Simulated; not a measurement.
# CSO: anisotropic transport of holes

CSO, trigonal, space group R3m (No. 160), with a = 6.499 Å and c = 5.983 Å. The plot compares the c axis with directions perpendicular to it, at 300 K. Bands from the unnamed code (LDA, 18 × 18 × 18 k-points) were interpolated to a fine mesh. Transport follows from them with one relaxation time τ for all states and with bands that stay as they are when carriers are added. The cell was relaxed with PBEsol.

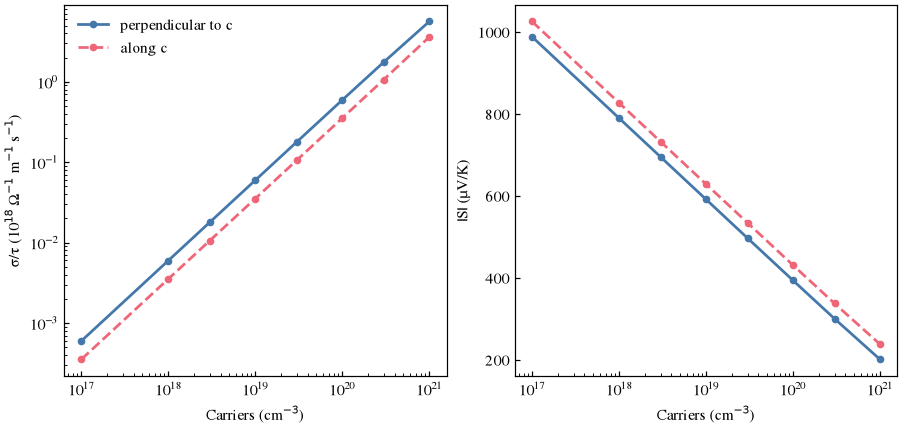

At 10²⁰ holes per cm³ σ/τ is 1.7 times as large perpendicular to c as along it, while |S| differs by 37 µV/K (394 perpendicular to c, 431 along it). That is typical of a band with unequal masses: the masses set the conductivity in each direction, while the Seebeck coefficient depends mainly on where the Fermi level lies. The ratio is that of σ/τ; a relaxation time that depends on direction would change it. A crystal with so wide a gap can hardly be doped like this; the curves show what its bands alone would give. The run says nothing on whether this crystal structure is the stable one.

Unless a measurement is named, the values are calculated.

Measured cost of this study's runs, whether or not they are used above (unnamed code, LDA, CSO, 3 atoms, k-mesh 6×6×6, cutoff 420 eV), all on 2 threads of Arm Neoverse V2, shared host:

| run | dense mesh | runs | wall time |
| --- | --- | --- | --- |
| SCF | – | 1 | 1.7 s |
| SCF, dense-mesh levels and bands, from a saved state | 18×18×18 | 1 | 20 s |
| SCF and states at listed k-points, from a saved state | – | 3 | 2.2 to 6.7 s each |
